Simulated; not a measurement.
# Relaxation around an O vacancy in BaO

An O vacancy in BaO, a crystal with space group Fm3̄m: neutral, in a supercell of 53 atoms whose total spin moment was set to 2 μB. The atoms were relaxed with r²SCAN.

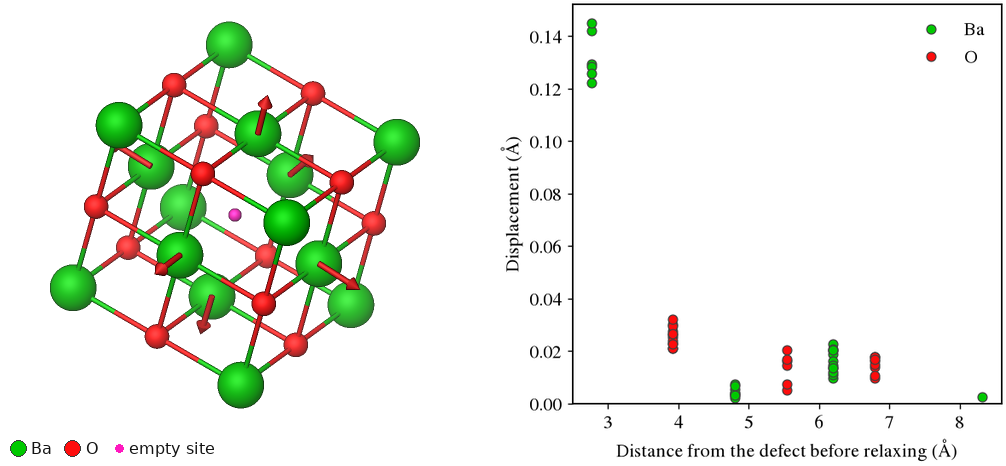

Left: the surroundings of the defect before relaxing, with arrows 10 times as long as the displacements. Right: how far each atom moves.

The nearest neighbours of the empty site are six Ba. Their distance from it grows from 2.77 to 2.90 Å on average. The largest displacement is 0.14 Å; beyond 5.9 Å, half the shortest distance between a defect and its periodic image, no atom moves by more than 0.03 Å.

Measured cost: 7.9 min on 4 threads of Intel Xeon Platinum 8559C (Emerald Rapids), shared host (relaxation of atoms, r2SCAN, spin-polarised, Ba27O26, 53 atoms, k-mesh 1×1×1, cutoff 500 eV).
